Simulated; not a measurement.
# Charge states of Sb_O in ZnO

Sb on an O site (Sb_O) in ZnO (P6₃mc), in a supercell of 72 atoms. The energies are r²SCAN results of an electronic-structure code. Formation energies are given with chemical potentials of the pure elements. For O that is the O-rich limit. Other conditions shift all charge states alike, by an amount that depends on the compounds of Sb too. Each straight piece belongs to one charge state, whose charge is the slope; dots mark the transition levels.

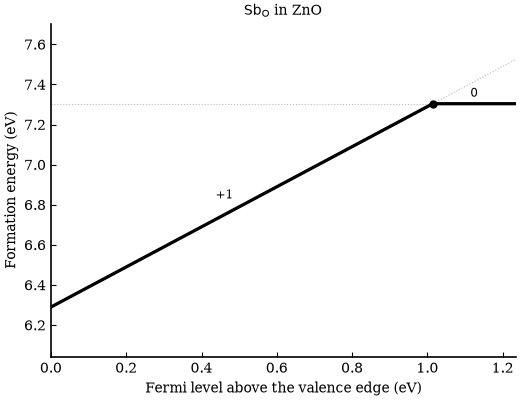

## Questions

1. Which charge state is the lowest with the Fermi level 0.7 eV above the valence edge, and what does the defect cost there?
2. Where is the level ε(+1/0)?
3. Does it act as a donor or an acceptor when the Fermi level is in the middle of the gap?

## Answers

1. +1, at 6.99 eV.
2. 1.01 eV above the valence edge, which is 0.22 eV below the conduction edge.
3. As a donor: it is positively charged.

Charge states from +1 to −1 were run. In charge state −1 carriers would sit in a band of the host, so it is left out. Charged states carry corrections for the periodic images and the potential's zero, of up to 0.55 eV. The gap is 1.23 eV in r²SCAN, as a rule still less than the measured one. Sb is taken from the pure element. If one of its compounds is more stable under these conditions, the defect costs more, by the same amount in every charge state.

Unless a measurement is named, the values are calculated.

Measured cost of this study's runs, whether or not they are used above, all on 4 threads of Arm Neoverse V1, shared host:

| run | level | formula | atoms | charge | k-mesh | cutoff | runs | wall time |
| --- | --- | --- | --- | --- | --- | --- | --- | --- |
| relaxation of atoms | r2SCAN | Zn36SbO35 | 72 | -1 | 1×1×1 | 500 eV | 1 | 5 min |
| relaxation of atoms | r2SCAN, spin-polarised | Zn36SbO35 | 72 | 0 | 1×1×1 | 500 eV | 1 | 17 min |
| relaxation of atoms | r2SCAN | Zn36SbO35 | 72 | +1 | 1×1×1 | 500 eV | 1 | 12 min |
| relaxation of atoms | r2SCAN, spin-polarised | Zn36SbO35 | 72 | +1 | 1×1×1 | 500 eV | 1 | 15 min |
| relaxation of atoms and bands | r2SCAN | ZnO | 4 | 0 | 3×3×2 | 500 eV | 1 | 6.6 s |
| SCF, from a saved state | r2SCAN | Zn36SbO35 | 72 | -1 | 2×2×2 | 500 eV | 1 | 3.8 min |
| SCF, from a saved state | r2SCAN, spin-polarised | Zn36SbO35 | 72 | 0 | 2×2×2 | 500 eV | 3 | 9.9 to 18 min each |
| SCF and fields at the nuclei, from a saved state | r2SCAN, spin-polarised | Zn36SbO35 | 72 | 0 | 2×2×2 | 500 eV | 1 | 11 min |
| SCF, from a saved state | r2SCAN | Zn36SbO35 | 72 | +1 | 2×2×2 | 500 eV | 1 | 3.6 min |
| SCF and fields at the nuclei, from a saved state | r2SCAN, spin-polarised | Zn36SbO35 | 72 | +1 | 2×2×2 | 500 eV | 1 | 11 min |
| SCF and bands | r2SCAN | ZnO | 4 | 0 | 6×6×4 | 500 eV | 1 | 5.5 s |
| place-levels (post-processing) | r2SCAN | Zn36SbO35 | 72 | 0 | – | – | 1 | 0.56 s |

Each time is that of one step. Some steps read the files of earlier runs, which need not all be listed here.
